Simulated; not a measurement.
# Structure of Ca₂Cu₆P₅

Ca₂Cu₆P₅ (space group I4/mmm, No. 139), a = 3.913 Å and c = 24.000 Å. This is the relaxed structure, by LDA.

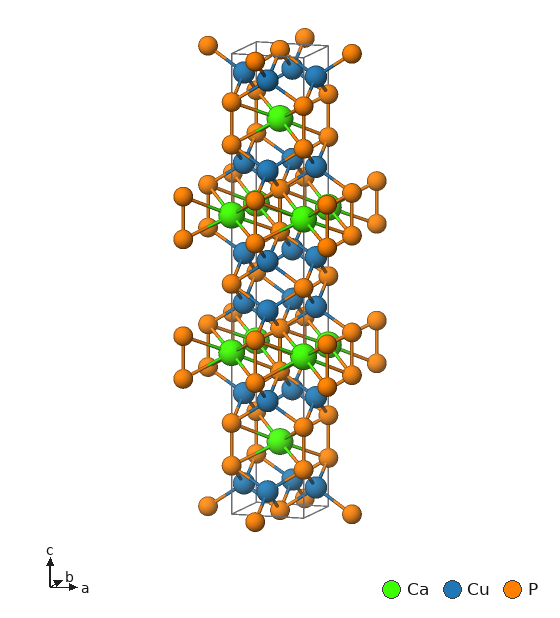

The frame is the conventional cell. Atoms beyond the cell are drawn where they complete the neighbours of those inside.

Each Ca has eight P neighbours, 2.96–3.00 Å away. Around each Cu lie four P, at the corners of a tetrahedron, 2.31–2.35 Å away. The CuP₄ tetrahedra share edges and corners with one another. Taken together, the bonds run through the whole crystal in three dimensions.

With 2 formula units in a cell of 367.4 Å³ the density is 5.57 g/cm³.

The run (cell relaxation, LDA, Ca2Cu6P5, 13 atoms, k-mesh 12×12×12, cutoff 420 eV) took 3.1 min on 8 threads of Arm Neoverse V2, shared host.
